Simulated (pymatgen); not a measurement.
# Mn₃ZnC: X-ray powder diffraction

Mn₃ZnC is cubic, space group Pm3̄m (No. 221). What is shown is a simulation from the crystal structure: Cu Kα radiation (1.5418 Å), from 5° to 80°, kinematic theory, B factors of 0.9 to 1.3 Å². Lines under 0.5 % of the strongest are left out. Each line is drawn as a peak 0.22° wide.

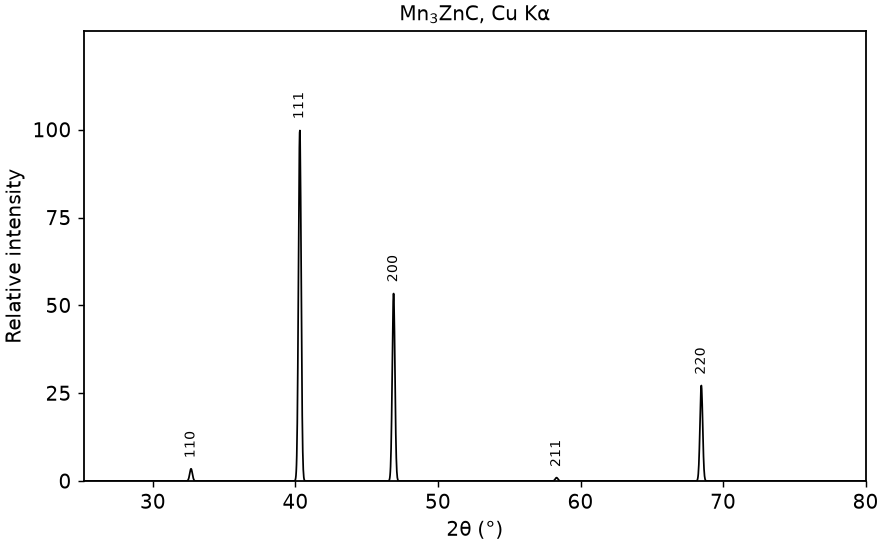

**Where would the line at 46.89° stand with Cr Kα radiation (2.291 Å)?** The spacing stays at 1.938 Å, so sin θ = 2.291 / (2 × 1.938) = 0.5911 and 2θ = 72.5°.

**Which spacing of lattice planes gives the strongest line?** d = λ / (2 sin θ) = 1.5418 / (2 × sin 20.155°) = 2.237 Å; the planes are (111).

**The line at 46.89° is (200). How long is the edge of the cubic cell?** a = d√4 = 1.938 × 2.000 = 3.88 Å.

Measured cost: 1.5 s on 1 thread of Arm Neoverse V1, shared host (pymatgen, X-ray powder pattern, Mn3ZnC).
